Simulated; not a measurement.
## Geometry relaxation, with input and output: Sb (part 1 of 2)

System: Sb (R-3m, 2 atoms in the cell).
Method: DFT, r2SCAN, dispersion d3bjatm, plane waves, PAW, no spin polarisation.

The structure derives from an entry of the Crystallography Open Database. Figures and captions count atoms from 1; the log counts them from 0 in places.

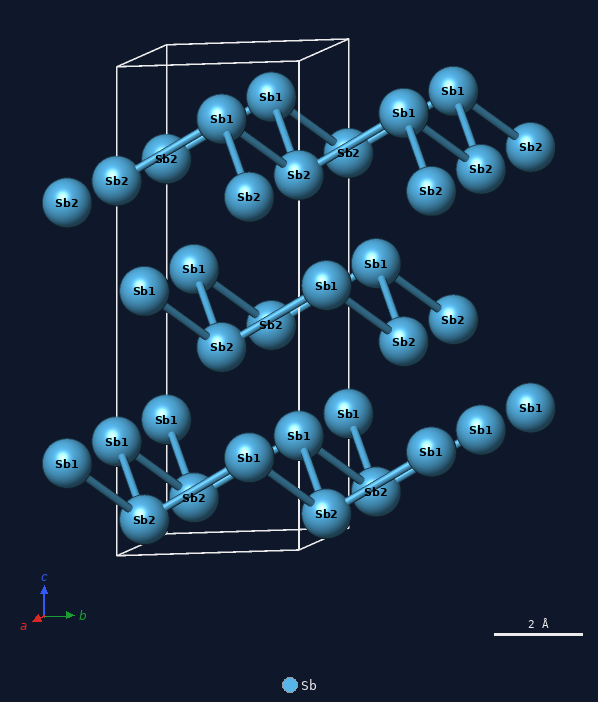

Figure 1. The input geometry (ball-and-stick view of the cell 3 times as large as that of the calculation, set on its symmetry axes, repeated 2 × 2 × 1, seen slightly off an axis; atoms are numbered from 1 in the order of the input). Near neighbours in the crystal (not all of them lie inside the picture): Sb has 3 Sb at 2.91 Å.

## Input
```yaml
crystal:
  lattice:
    - [2.1542, 1.2437279499, 3.758]
    - [-2.1542, 1.2437279499, 3.758]
    - [0.0, -2.4874558998, 3.758]
  atoms:
    - { symbol: Sb, position: [0.23349, 0.23349, 0.23349] }
    - { symbol: Sb, position: [0.76651, 0.76651, 0.76651] }
basis:
  ecutwfc: 500
kpoints:
  mp_grid: { grid: [12, 12, 12] }
hamiltonian:
  xc: r2scan
  dispersion: d3bjatm
scf:
  occupations: { method: cold, width: 0.1 }
output:
  forces: true
  eigenvalues: true
  stress: true
relax:
  adjacent_minimum: "off"
  f_tol: 0.005
  max_steps: 80
  cell: { stress_tol: 0.05 }
```

Run on 1 thread of Intel Xeon (Sapphire Rapids), 16 GiB of memory available, shared host.

Command:
```bash
dft run input.yaml --threads 1 --pin off --max-ram 2560MiB --backend cpu --events-out ev --progress --plain --runs-dir out
```

## Log
```
Engine: dft, x86_64-unknown-linux-gnu
Pseudopotentials: kind: paw
Pseudopotential: Sb, paw, valence charge 15, recommended cutoff 500 eV (meta_gga), Sb.paw
Functional definition: r2SCAN
  parameter k0 = 0.174
  parameter k1 = 0.065
  parameter a1 = 4.9479
  exchange = r2scan_x(k0 = k0, k1 = k1, a1 = a1)
  correlation = r2scan_c
Crystal: 2 atoms, lattice volume = 60.411 Å³
Basis set: ecut = 500 eV, 1525 PW (Γ), exchange–correlation on 144×144×144 points (64 copies of the dense FFT grid, shifted against one another)
Bands: 19, of which v1, the nominal top of the filled ones, is band 15 counted from 1 (14 counted from 0)
Symmetry: 12 space group operations
Space group: R-3m (ITA 166), of the structure as read, at distance tolerance 3.9e-5 Å
k-points: 189 of 1728
Non-local potential: Sb, projectors of the file, l = 0: 2, l = 1: 2, l = 2: 2, l = 3: 2
PAW form: soft (Blöchl's): semilocal exchange-correlation on the pseudo side does not see the compensation charge
PAW frozen core: Sb, regenerated for the run's functional (the file was generated under x = pbe(κ = 0.804, μ = 0.2195149727645171), c = pbe(β = 0.06672455060314922))
PAW one-centre angular grid: Sb, 590 points (default); XC on 160 Gauss nodes
Initial density: superposition of atomic densities (neutral atoms: chi_scale 0, normalization atom), corrected by the library's trained network
Initial wavefunctions: pseudopotential atomic-orbital guess
Functional: x = r2scan, c = r2scan; τ floored in thin density (d = 2e-4 eV/Å³)
SCF iter   1: F=—  HF=-12998.623414 eV  |F-HF|=—  |Δ(HF+E_count)|=         —  Δρ=5.19e-3  dr2=9.34e-3  dr2_τ=1.58e-3  ethr=1.77e-3  ⟨swp⟩=6.1  Hψ=18541  notcnv=0
preconditioner: auto → none  [insulator: Δε(μ)=0.079 eV  Ē_g=9.168 eV  σ=0.100 eV  W_gap=0.55  n_scr=14 (ndim 8)  ℏωp=15.1 eV  f_vac=0.002  D(μ)=0.10/eV (n_scr^D=0)  ε∞_Penn≈3.7]
SCF iter   2: F=—  HF=-12998.636061 eV  |F-HF|=—  |Δ(HF+E_count)|=   1.26e-2  S|Δr|=    0.00e0  Δρ=2.37e-3  dr2=1.42e-3  dr2_τ=6.39e-5  ethr=3.11e-5  ⟨swp⟩=2.1  Hψ=8190  notcnv=0
SCF iter   3: F=—  HF=-12998.637020 eV  |F-HF|=—  |Δ(HF+E_count)|=   9.60e-4  S|Δr|=    0.00e0  Δρ=8.49e-4  dr2=2.31e-4  dr2_τ=1.69e-5  ethr=4.74e-6  ⟨swp⟩=2.6  Hψ=5763  notcnv=0
SCF iter   4: F=—  HF=-12998.637117 eV  |F-HF|=—  |Δ(HF+E_count)|=   9.68e-5  S|Δr|=    0.00e0  Δρ=7.07e-5  dr2=2.59e-6  dr2_τ=2.56e-7  ethr=7.70e-7  ⟨swp⟩=2.6  Hψ=6160  notcnv=0
SCF iter   5: F=—  HF=-12998.637116 eV  |F-HF|=—  |Δ(HF+E_count)|=   5.98e-7  S|Δr|=    0.00e0  Δρ=2.31e-5  dr2=2.16e-7  dr2_τ=4.65e-9  ethr=8.65e-9  ⟨swp⟩=2.0  Hψ=6429  notcnv=0
SCF iter   6: F=-12998.637117 eV  HF=-12998.637117 eV  |F-HF|=1.97e-8  |Δ(HF+E_count)|=   2.08e-7  S|Δr|=    0.00e0  Δρ=5.90e-6  dr2=1.37e-8  dr2_τ=5.13e-10  ethr=3.33e-10  ⟨swp⟩=6.7  Hψ=16492  notcnv=0
SCF 1 converged in 6 iterations: F = -12998.637117 eV  dr2 = 1.37e-8
  greatest PAW one-centre occupation: 0.994 electrons in one spin orbital (limit 2), on the Sb atom at site 1 (counted from 0), in its partial waves of l = 2
relax step   1: F+E_penalty+E_count = -12998.63711663 eV  Δ(F+E_penalty+E_count) = +0.000e0 eV  max|allowed force component| = 2.167e-2 eV/Å  Δτ_max = 0.0000 Å  P = +0.733 GPa  Ω = 60.411 Å³  (6 SCF iters, dr2 threshold 1.00e-7 eV, accepted)
Crystal: 2 atoms, lattice volume = 61.773 Å³
Basis set: ecut = 500 eV, 1555 PW (Γ), exchange–correlation on 144×144×144 points (64 copies of the dense FFT grid, shifted against one another)
Initial density: handed on by an earlier stage of this run
Initial wavefunctions: those handed on with the density
iter 1 solved again at ethr=6.13e-7 eV; its pass at ethr=3.10e-3 eV (dr2=1.84e-4 eV) is discarded
SCF iter   1: F=—  HF=-12998.629243 eV  |F-HF|=—  |Δ(HF+E_count)|=         —  Δρ=4.29e-4  dr2=1.59e-4  dr2_τ=3.12e-3  ethr=6.13e-7  ⟨swp⟩=3.0  Hψ=25401  notcnv=0
preconditioner: auto → none  [insulator: Δε(μ)=0.118 eV  Ē_g=9.025 eV  σ=0.100 eV  W_gap=0.76  n_scr=14 (ndim 8)  ℏωp=14.9 eV  f_vac=0.007  D(μ)=0.09/eV (n_scr^D=0)  ε∞_Penn≈3.7]
SCF iter   2: F=—  HF=-12998.637819 eV  |F-HF|=—  |Δ(HF+E_count)|=   8.58e-3  S|Δr|=    0.00e0  Δρ=3.22e-4  dr2=5.97e-5  dr2_τ=5.80e-7  ethr=5.29e-7  ⟨swp⟩=3.0  Hψ=6942  notcnv=0
SCF iter   3: F=—  HF=-12998.637848 eV  |F-HF|=—  |Δ(HF+E_count)|=   2.96e-5  S|Δr|=    0.00e0  Δρ=1.09e-4  dr2=5.75e-6  dr2_τ=1.53e-7  ethr=1.99e-7  ⟨swp⟩=2.5  Hψ=4550  notcnv=0
SCF iter   4: F=-12998.637851 eV  HF=-12998.637851 eV  |F-HF|=6.85e-9  |Δ(HF+E_count)|=   3.24e-6  S|Δr|=    0.00e0  Δρ=1.49e-5  dr2=1.33e-7  dr2_τ=4.01e-9  ethr=6.67e-10  ⟨swp⟩=5.7  Hψ=19829  notcnv=0
SCF 2 converged in 4 iterations: F = -12998.637851 eV  dr2 = 1.33e-7
relax step   2: F+E_penalty+E_count = -12998.63785146 eV  Δ(F+E_penalty+E_count) = -7.348e-4 eV  max|allowed force component| = 6.467e-2 eV/Å  Δτ_max = 0.0021 Å  P = -0.526 GPa  Ω = 61.773 Å³  energy of the carried Pulay correction = -6.932e-5 eV  (4 SCF iters, dr2 threshold 2.00e-7 eV, accepted)
Crystal: 2 atoms, lattice volume = 61.275 Å³
iter 1 solved again at ethr=5.18e-7 eV; its pass at ethr=3.10e-3 eV (dr2=1.55e-4 eV) is discarded
SCF iter   1: F=—  HF=-12998.637801 eV  |F-HF|=—  |Δ(HF+E_count)|=         —  Δρ=1.97e-4  dr2=3.36e-5  dr2_τ=4.93e-4  ethr=5.18e-7  ⟨swp⟩=3.0  Hψ=22088  notcnv=0
preconditioner: auto → none  [insulator: Δε(μ)=0.132 eV  Ē_g=9.091 eV  σ=0.100 eV  W_gap=0.81  n_scr=14 (ndim 8)  ℏωp=15.0 eV  f_vac=0.004  D(μ)=0.09/eV (n_scr^D=0)  ε∞_Penn≈3.7]
SCF iter   2: F=—  HF=-12998.638969 eV  |F-HF|=—  |Δ(HF+E_count)|=   1.17e-3  S|Δr|=    0.00e0  Δρ=1.60e-4  dr2=1.46e-5  dr2_τ=1.83e-7  ethr=1.12e-7  ⟨swp⟩=3.0  Hψ=6971  notcnv=0
SCF iter   3: F=—  HF=-12998.638974 eV  |F-HF|=—  |Δ(HF+E_count)|=   5.39e-6  S|Δr|=    0.00e0  Δρ=5.71e-5  dr2=1.51e-6  dr2_τ=4.79e-8  ethr=4.86e-8  ⟨swp⟩=3.0  Hψ=6093  notcnv=0
SCF iter   4: F=—  HF=-12998.638975 eV  |F-HF|=—  |Δ(HF+E_count)|=   7.07e-7  S|Δr|=    0.00e0  Δρ=1.80e-5  dr2=2.63e-7  dr2_τ=1.52e-8  ethr=5.03e-9  ⟨swp⟩=2.0  Hψ=6427  notcnv=0
SCF iter   5: F=-12998.638975 eV  HF=-12998.638975 eV  |F-HF|=1.97e-9  |Δ(HF+E_count)|=   9.72e-8  S|Δr|=    0.00e0  Δρ=2.78e-6  dr2=5.24e-9  dr2_τ=2.31e-10  ethr=6.67e-10  ⟨swp⟩=6.2  Hψ=16471  notcnv=0
SCF 3 converged in 5 iterations: F = -12998.638975 eV  dr2 = 5.24e-9
relax step   3: F+E_penalty+E_count = -12998.63897482 eV  Δ(F+E_penalty+E_count) = -1.123e-3 eV  max|allowed force component| = 1.363e-2 eV/Å  Δτ_max = 0.0015 Å  P = -0.008 GPa  Ω = 61.275 Å³  energy of the carried Pulay correction = -4.412e-5 eV  (5 SCF iters, dr2 threshold 2.00e-7 eV, accepted)
Crystal: 2 atoms, lattice volume = 61.293 Å³
iter 1 solved again at ethr=7.95e-9 eV; its pass at ethr=3.10e-3 eV (dr2=2.39e-6 eV) is discarded
SCF iter   1: F=—  HF=-12998.638963 eV  |F-HF|=—  |Δ(HF+E_count)|=         —  Δρ=7.84e-5  dr2=3.76e-6  dr2_τ=4.38e-5  ethr=7.95e-9  ⟨swp⟩=3.3  Hψ=23115  notcnv=0
preconditioner: auto → none  [insulator: Δε(μ)=0.115 eV  Ē_g=9.085 eV  σ=0.100 eV  W_gap=0.74  n_scr=14 (ndim 8)  ℏωp=15.0 eV  f_vac=0.005  D(μ)=0.09/eV (n_scr^D=0)  ε∞_Penn≈3.7]
SCF iter   2: F=—  HF=-12998.639031 eV  |F-HF|=—  |Δ(HF+E_count)|=   6.84e-5  S|Δr|=    0.00e0  Δρ=5.20e-5  dr2=1.06e-6  dr2_τ=2.67e-8  ethr=7.95e-9  ⟨swp⟩=3.0  Hψ=7004  notcnv=0
SCF iter   3: F=—  HF=-12998.639032 eV  |F-HF|=—  |Δ(HF+E_count)|=   5.52e-7  S|Δr|=    0.00e0  Δρ=2.29e-5  dr2=1.85e-7  dr2_τ=3.93e-9  ethr=3.53e-9  ⟨swp⟩=2.6  Hψ=4697  notcnv=0
SCF iter   4: F=—  HF=-12998.639032 eV  |F-HF|=—  |Δ(HF+E_count)|=   1.59e-7  S|Δr|=    0.00e0  Δρ=4.23e-6  dr2=1.37e-8  dr2_τ=8.93e-10  ethr=6.18e-10  ⟨swp⟩=2.0  Hψ=4551  notcnv=0
SCF iter   5: F=-12998.639032 eV  HF=-12998.639032 eV  |F-HF|=1.93e-10  |Δ(HF+E_count)|=   4.41e-9  S|Δr|=    0.00e0  Δρ=8.11e-7  dr2=2.84e-10  dr2_τ=1.02e-11  ethr=4.01e-11  ⟨swp⟩=5.9  Hψ=15222  notcnv=0
SCF 4 converged in 5 iterations: F = -12998.639032 eV  dr2 = 2.84e-10
relax step   4: F+E_penalty+E_count = -12998.63903203 eV  Δ(F+E_penalty+E_count) = -5.721e-5 eV  max|allowed force component| = 1.666e-2 eV/Å  Δτ_max = 0.0005 Å  P = +0.016 GPa  Ω = 61.293 Å³  energy of the carried Pulay correction = -4.503e-5 eV  (5 SCF iters, dr2 threshold 1.20e-8 eV, accepted)
Crystal: 2 atoms, lattice volume = 61.361 Å³
iter 1 solved again at ethr=1.07e-8 eV; its pass at ethr=3.10e-3 eV (dr2=3.21e-6 eV) is discarded
SCF iter   1: F=—  HF=-12998.638918 eV  |F-HF|=—  |Δ(HF+E_count)|=         —  Δρ=1.01e-4  dr2=3.16e-6  dr2_τ=1.58e-4  ethr=1.07e-8  ⟨swp⟩=3.0  Hψ=22113  notcnv=0
preconditioner: auto → none  [insulator: Δε(μ)=0.112 eV  Ē_g=9.082 eV  σ=0.100 eV  W_gap=0.73  n_scr=14 (ndim 8)  ℏωp=15.0 eV  f_vac=0.005  D(μ)=0.09/eV (n_scr^D=0)  ε∞_Penn≈3.7]
SCF iter   2: F=—  HF=-12998.639075 eV  |F-HF|=—  |Δ(HF+E_count)|=   1.58e-4  S|Δr|=    0.00e0  Δρ=8.15e-5  dr2=2.38e-6  dr2_τ=5.51e-8  ethr=1.05e-8  ⟨swp⟩=3.0  Hψ=7160  notcnv=0
SCF iter   3: F=—  HF=-12998.639076 eV  |F-HF|=—  |Δ(HF+E_count)|=   5.68e-7  S|Δr|=    0.00e0  Δρ=3.00e-5  dr2=3.42e-7  dr2_τ=1.52e-8  ethr=7.94e-9  ⟨swp⟩=2.1  Hψ=5832  notcnv=0
SCF iter   4: F=—  HF=-12998.639076 eV  |F-HF|=—  |Δ(HF+E_count)|=   2.23e-8  S|Δr|=    0.00e0  Δρ=1.00e-5  dr2=6.32e-8  dr2_τ=3.15e-9  ethr=1.14e-9  ⟨swp⟩=2.0  Hψ=4563  notcnv=0
SCF iter   5: F=-12998.639076 eV  HF=-12998.639076 eV  |F-HF|=7.00e-10  |Δ(HF+E_count)|=   4.19e-9  S|Δr|=    0.00e0  Δρ=2.36e-6  dr2=3.05e-9  dr2_τ=1.14e-10  ethr=5.78e-11  ⟨swp⟩=6.1  Hψ=16758  notcnv=0
SCF 5 converged in 5 iterations: F = -12998.639076 eV  dr2 = 3.05e-9
relax step   5: F+E_penalty+E_count = -12998.63907575 eV  Δ(F+E_penalty+E_count) = -4.372e-5 eV  max|allowed force component| = 1.556e-3 eV/Å  Δτ_max = 0.0022 Å  P = +0.025 GPa  Ω = 61.361 Å³  energy of the carried Pulay correction = -4.847e-5 eV  (5 SCF iters, dr2 threshold 1.74e-8 eV, accepted)
Initial wavefunctions: pseudopotential atomic-orbital guess (no wavefunctions were taken with the density)
iter 1 solved again at ethr=1.78e-7 eV; its pass at ethr=3.10e-3 eV (dr2=5.34e-5 eV) is discarded
```

Run time: the run behind this (2 atoms in its input) took 97 s (wall time) on one thread of Intel Xeon Platinum 8488C (Sapphire Rapids). The machine was shared, so the time is rough. The program was a development build.
